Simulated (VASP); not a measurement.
# Which native defect does HfO2 form most easily?, part 4 of 13

Aim: formation energies of the vacancies and antisites of HfO2, in the two limits of its composition. The start is a cell from a database of measured crystal structures.

VASP 6.6.1, plane waves and PAW; the level of theory is named at each step.

So far. Step 2 (The host at zero pressure): The run ended after 3 ionic steps, 0.024 eV below its first step, once forces and stress met EDIFFG = -0.02.

## (4) The perfect supercell

Level of this step: PBE; plane waves and PAW (Hf, O) (VASP).

System of this step: HfO2. Symmetry: Fm-3m, No. 225, cubic system. Conventional cell: a = 5.065 Å, b = 5.065 Å, c = 5.065 Å, α = 90.00°, β = 90.00°, γ = 90.00°. Nearest to Hf lie 8 O at 2.19 Å. O has 4 Hf at 2.19 Å nearest. Farther neighbours and most contacts between anions are not listed.

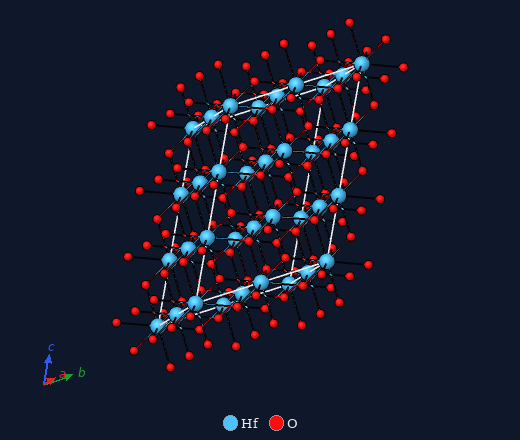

The cell of this step (hafnium blue, oxygen red). Some periodic images of atoms are drawn too.

The same cell, mesh and cutoff without the defect give the energy to subtract and, in a gapped host, the band edges to count from, so that most errors cancel.

Input file INCAR:

```
SYSTEM = HfO2
PREC = Normal
ENCUT = 400
EDIFF = 1E-05
NELM = 120
ISMEAR = 0
SIGMA = 0.05
LREAL = Auto
ALGO = Fast
GGA = PE
LORBIT = 11
LWAVE = .FALSE.
LCHARG = .FALSE.
KPAR = 4
NCORE = 2
```

Input file POSCAR:

```
HfO2
1.0
    0.0000000000      5.0647615618      5.0647615618
    5.0647615618      0.0000000000      5.0647615618
    7.5971423427      7.5971423427      0.0000000000
Hf O
12 24
Direct
    0.0000000000      0.0000000000      0.0000000000
    0.0000000000      0.0000000000      0.3333333333
    0.0000000000      0.0000000000      0.6666666667
    0.0000000000      0.5000000000      0.0000000000
    0.0000000000      0.5000000000      0.3333333333
    0.0000000000      0.5000000000      0.6666666667
    0.5000000000      0.0000000000      0.0000000000
    0.5000000000      0.0000000000      0.3333333333
    0.5000000000      0.0000000000      0.6666666667
    0.5000000000      0.5000000000      0.0000000000
    0.5000000000      0.5000000000      0.3333333333
    0.5000000000      0.5000000000      0.6666666667
    0.3750000000      0.3750000000      0.2500000000
    0.3750000000      0.3750000000      0.5833333333
    0.3750000000      0.3750000000      0.9166666667
    0.3750000000      0.8750000000      0.2500000000
    0.3750000000      0.8750000000      0.5833333333
    0.3750000000      0.8750000000      0.9166666667
    0.8750000000      0.3750000000      0.2500000000
    0.8750000000      0.3750000000      0.5833333333
    0.8750000000      0.3750000000      0.9166666667
    0.8750000000      0.8750000000      0.2500000000
    0.8750000000      0.8750000000      0.5833333333
    0.8750000000      0.8750000000      0.9166666667
    0.1250000000      0.1250000000      0.0833333333
    0.1250000000      0.1250000000      0.4166666667
    0.1250000000      0.1250000000      0.7500000000
    0.1250000000      0.6250000000      0.0833333333
    0.1250000000      0.6250000000      0.4166666667
    0.1250000000      0.6250000000      0.7500000000
    0.6250000000      0.1250000000      0.0833333333
    0.6250000000      0.1250000000      0.4166666667
    0.6250000000      0.1250000000      0.7500000000
    0.6250000000      0.6250000000      0.0833333333
    0.6250000000      0.6250000000      0.4166666667
    0.6250000000      0.6250000000      0.7500000000
```

Input file KPOINTS:

```
Automatic mesh
0
Gamma
2 2 2
0 0 0
```

PAW data sets: Hf and O (PBE family, release 64).

Started as:

```bash
$ mpirun -np 8 vasp_std
```

The program printed:

```text
[banner, memory and clock lines left out]
running    8 mpi-ranks, on    1 nodes
 distrk:  each k-point on    2 cores,    4 groups
 distr:  one band on    2 cores,    1 groups

 POSCAR found type information on POSCAR HfO
 POSCAR found :  2 types and      36 ions
 LDA part: xc-table for (Slater+PW92), standard interpolation
 POSCAR, INCAR and KPOINTS ok, starting setup
 FFT: planning ... GRIDC
 FFT: planning ... GRID_SOFT
 FFT: planning ... GRID
 WAVECAR not read
 entering main loop
       N       E                     dE             d eps       ncg     rms          rms(c)
DAV:   1     0.999905216749E+03    0.99991E+03   -0.87416E+04  1380   0.127E+03
DAV:   2    -0.346121072113E+03   -0.13460E+04   -0.13015E+04  1753   0.307E+02
DAV:   3    -0.432482308376E+03   -0.86361E+02   -0.85843E+02  1608   0.852E+01
DAV:   4    -0.434130995107E+03   -0.16487E+01   -0.16431E+01  1640   0.120E+01
DAV:   5    -0.434169640229E+03   -0.38645E-01   -0.38581E-01  1592   0.159E+00    0.812E+01
RMM:   6    -0.363357985729E+03    0.70812E+02   -0.31079E+02  1431   0.443E+01    0.458E+01
RMM:   7    -0.365503989258E+03   -0.21460E+01   -0.66061E+01  1601   0.150E+01    0.143E+01
RMM:   8    -0.364422470477E+03    0.10815E+01   -0.65678E+00  1533   0.743E+00    0.494E+00
RMM:   9    -0.364496231136E+03   -0.73761E-01   -0.15334E+00  1576   0.354E+00    0.297E+00
RMM:  10    -0.364535179167E+03   -0.38948E-01   -0.12414E+00  1609   0.282E+00    0.153E+00
RMM:  11    -0.364517740506E+03    0.17439E-01   -0.12085E-01  1673   0.827E-01    0.134E+00
RMM:  12    -0.364477257576E+03    0.40483E-01   -0.17376E-01  1577   0.105E+00    0.174E-01
RMM:  13    -0.364482546852E+03   -0.52893E-02   -0.56875E-02  1619   0.508E-01    0.521E-01
RMM:  14    -0.364482163790E+03    0.38306E-03   -0.45412E-03  1661   0.172E-01    0.447E-01
RMM:  15    -0.364480453613E+03    0.17102E-02   -0.38772E-03  1601   0.157E-01    0.238E-01
RMM:  16    -0.364480758183E+03   -0.30457E-03   -0.78276E-03  1624   0.191E-01    0.129E-01
RMM:  17    -0.364480393667E+03    0.36452E-03   -0.31454E-03  1598   0.147E-01    0.369E-02
RMM:  18    -0.364480426924E+03   -0.33257E-04   -0.34772E-04  1652   0.512E-02    0.369E-02
RMM:  19    -0.364480395293E+03    0.31632E-04   -0.61087E-05  1356   0.203E-02    0.975E-03
RMM:  20    -0.364480395844E+03   -0.55190E-06   -0.44984E-05  1271   0.155E-02
   1 F= -.36448040E+03 E0= -.36448040E+03  d E =-.205280E-18
```

The job ended after 79 s (8 MPI ranks of Intel Xeon Platinum 8488C (Sapphire Rapids), shared host; peak memory 1.9 GiB).

From OUTCAR (step 4):

```text
  LATTYP: Found a face centered orthorhombic cell.
 ALAT       =     7.1626544909
 B/A-ratio  =     1.7320508076
 C/A-ratio  =     2.4494897428

 Subroutine GETGRP returns: Found  4 space group operations
 (whereof  4 operations were pure point group operations)

The static configuration has the point symmetry C_2h.

 Found      6 irreducible k-points:

   k-points           NKPTS =      6   k-points in BZ     NKDIM =      6   number of bands    NBANDS=    115

   dimension x,y,z NGX =    36 NGY =   36 NGZ =   54
   dimension x,y,z NGXF=    72 NGYF=   72 NGZF=  108

   ENCUT  =  400.0 eV  29.40 Ry    5.42 a.u.  11.68 11.68 17.52*2*pi/ulx,y,z

   NELECT =     192.0000    total number of electrons

 E-fermi :   4.8519

 k-point     1 :       0.0000    0.0000    0.0000
  band No.  band energies     occupation
    ...
     92       3.9392      2.00000
     93       3.9392      2.00000
     94       3.9392      2.00000
     95       3.9392      2.00000
     96       4.5417      2.00000
     97       8.3094      0.00000
     98       8.3539      0.00000
     99       8.3539      0.00000
    100       8.7415      0.00000
    101       8.7416      0.00000
    ...

 k-point     2 :       0.5000    0.0000    0.0000
  band No.  band energies     occupation
    ...
     92       3.6882      2.00000
     93       3.7194      2.00000
     94       3.7194      2.00000
     95       4.1935      2.00000
     96       4.1935      2.00000
     97       8.8606      0.00000
     98       8.8606      0.00000
     99       8.9078      0.00000
    100       8.9079      0.00000
    101       8.9585      0.00000
    ...

  Total      -13.6440179    -13.6440179    -13.7183041     -0.0346165      0.2142714      0.2142714
  in kB      -56.0860162    -56.0860162    -56.3913822     -0.1422971      0.8807986      0.8807986
  external PRESSURE =     -56.1878049 kB  Pullay stress =       0.0000000 kB

  energy-cutoff  :      400.00
  volume of cell :      389.76
      direct lattice vectors                 reciprocal lattice vectors
     0.000000000  5.064761562  5.064761562    -0.098721330  0.098721330  0.098721330
     5.064761562  0.000000000  5.064761562     0.098721330 -0.098721330  0.098721330
     7.597142343  7.597142343  0.000000000     0.065814220  0.065814220 -0.065814220

 POSITION                                       TOTAL-FORCE (eV/Angst)
 -----------------------------------------------------------------------------------
      0.00000      0.00000      0.00000         0.000000      0.000000     -0.000000
      2.53238      2.53238      0.00000         0.000000      0.000000     -0.000000
      5.06476      5.06476      0.00000         0.000000      0.000000     -0.000000
      2.53238      0.00000      2.53238         0.000000      0.000000     -0.000000
      5.06476      2.53238      2.53238         0.000000      0.000000     -0.000000
      7.59714      5.06476      2.53238         0.000000      0.000000     -0.000000
      0.00000      2.53238      2.53238         0.000000      0.000000     -0.000000
      2.53238      5.06476      2.53238         0.000000      0.000000     -0.000000
      5.06476      7.59714      2.53238         0.000000      0.000000     -0.000000
      2.53238      2.53238      5.06476         0.000000      0.000000     -0.000000
      5.06476      5.06476      5.06476         0.000000      0.000000     -0.000000
      7.59714      7.59714      5.06476         0.000000      0.000000     -0.000000
      3.79857      3.79857      3.79857         0.000527      0.000527     -0.000269
      6.33095      6.33095      3.79857         0.000527      0.000527     -0.000269
      8.86333      8.86333      3.79857         0.000527      0.000527     -0.000269
      6.33095      3.79857      6.33095         0.000527      0.000527     -0.000269
      8.86333      6.33095      6.33095         0.000527      0.000527     -0.000269
     11.39571      8.86333      6.33095         0.000527      0.000527     -0.000269
      3.79857      6.33095      6.33095         0.000527      0.000527     -0.000269
      6.33095      8.86333      6.33095         0.000527      0.000527     -0.000269
      8.86333     11.39571      6.33095         0.000527      0.000527     -0.000269
      6.33095      6.33095      8.86333         0.000527      0.000527     -0.000269
      8.86333      8.86333      8.86333         0.000527      0.000527     -0.000269
     11.39571     11.39571      8.86333         0.000527      0.000527     -0.000269
      1.26619      1.26619      1.26619        -0.000527     -0.000527      0.000269
      3.79857      3.79857      1.26619        -0.000527     -0.000527      0.000269
      6.33095      6.33095      1.26619        -0.000527     -0.000527      0.000269
      3.79857      1.26619      3.79857        -0.000527     -0.000527      0.000269
      6.33095      3.79857      3.79857        -0.000527     -0.000527      0.000269
      8.86333      6.33095      3.79857        -0.000527     -0.000527      0.000269
      1.26619      3.79857      3.79857        -0.000527     -0.000527      0.000269
      3.79857      6.33095      3.79857        -0.000527     -0.000527      0.000269
      6.33095      8.86333      3.79857        -0.000527     -0.000527      0.000269
      3.79857      3.79857      6.33095        -0.000527     -0.000527      0.000269
      6.33095      6.33095      6.33095        -0.000527     -0.000527      0.000269
      8.86333      8.86333      6.33095        -0.000527     -0.000527      0.000269
 -----------------------------------------------------------------------------------
    total drift:                                0.000000      0.000000     -0.000000

  FREE ENERGIE OF THE ION-ELECTRON SYSTEM (eV)
  ---------------------------------------------------
  free  energy   TOTEN  =      -364.4803958444 eV

  energy  without entropy=     -364.4803958444  energy(sigma->0) =     -364.48039584

 total charge
# of ion       s       p       d       tot
------------------------------------------
    1        0.468   0.744   1.960   3.172
    2        0.468   0.744   1.960   3.172
    3        0.468   0.744   1.960   3.172
    4        0.468   0.744   1.960   3.172
    5        0.468   0.744   1.960   3.172
    6        0.468   0.744   1.960   3.172
    7        0.468   0.744   1.960   3.172
    8        0.468   0.744   1.960   3.172
    9        0.468   0.744   1.960   3.172
   10        0.468   0.744   1.960   3.172
   11        0.468   0.744   1.960   3.172
   12        0.468   0.744   1.960   3.172
   13        1.587   3.560   0.000   5.147
   14        1.587   3.560   0.000   5.147
   15        1.587   3.560   0.000   5.147
   16        1.587   3.560   0.000   5.147
   17        1.587   3.560   0.000   5.147
   18        1.587   3.560   0.000   5.147
   19        1.587   3.560   0.000   5.147
   20        1.587   3.560   0.000   5.147
   21        1.587   3.560   0.000   5.147
   22        1.587   3.560   0.000   5.147
   23        1.587   3.560   0.000   5.147
   24        1.587   3.560   0.000   5.147
   25        1.587   3.560   0.000   5.147
   26        1.587   3.560   0.000   5.147
   27        1.587   3.560   0.000   5.147
   28        1.587   3.560   0.000   5.147
   29        1.587   3.560   0.000   5.147
   30        1.587   3.560   0.000   5.147
   31        1.587   3.560   0.000   5.147
   32        1.587   3.560   0.000   5.147
   33        1.587   3.560   0.000   5.147
   34        1.587   3.560   0.000   5.147
   35        1.587   3.560   0.000   5.147
   36        1.587   3.560   0.000   5.147
--------------------------------------------------
tot         43.702  94.377  23.519 161.598

[... 7 further parts left out ...]
```

Numbers from this step:

- electronic cycles: 20
- electrons: 192
- free energy (TOTEN): -364.4804 eV
- Fermi energy: 4.852 eV
- gap on the k-mesh: 3.768 eV

No direct gap is given, since this cell folds other wave vectors onto the zone centre.

At this cutoff and mesh the cell shows a pressure of -5.6 GPa, where the relaxation had removed it: an error of the smaller basis, which host and defect cells share.

The perfect cell has a gap of 3.77 eV on this mesh, with its valence-band top at 4.542 eV, and charged states follow.

(Part 4 of 13 ends here.)

[Lines on the potential files, build, host, timing and source positions are cut from VASP's logs without a mark.]

[Logs are printed without paths, hosts, clocks, repeated set-up lines and the standing remarks that a program may print on its own settings, such as how far it seeks lower states.]

[Hosts, paths, dates, database ids (printed as entryN), source tags and the programs' standing remarks are cut or masked in the printed files.]

[Runs that stopped without an error message from VASP are left out.]

[In band tables of VASP the shares of atoms and orbitals are scaled to a sum of 1 inside the atoms' spheres.]
